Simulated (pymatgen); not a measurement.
# What a change of the lattice constants does to the lines of Co₂Ge

Co₂Ge in the orthorhombic space group Pnma, with a = 4.988 Å, b = 3.816 Å and c = 7.144 Å (computed by DFT). Kinematic patterns for Cu Kα radiation (1.5418 Å), computed for this cell and for copies with all axes scaled by −2.0 % and +0.5 %.

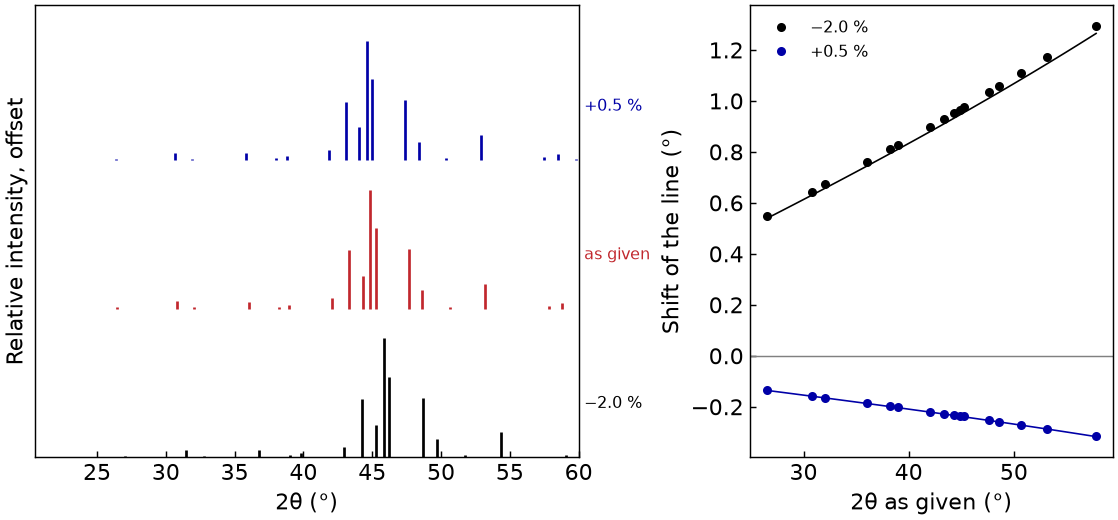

When every axis shrinks by 2.0 %, (011) at 26.48° moves by 0.55° and (122) at 57.82° by 1.30°. Differentiating Bragg's law gives Δ(2θ) = −2 tan θ · Δd/d (the curves on the right), so the same strain shifts lines at high angles most. That's why lattice constants are best taken from them.

Run times and hardware (pymatgen, X-ray powder pattern, Co2Ge): 3 runs, 1.2 s each, on 1 thread of Arm Neoverse V2, shared host.
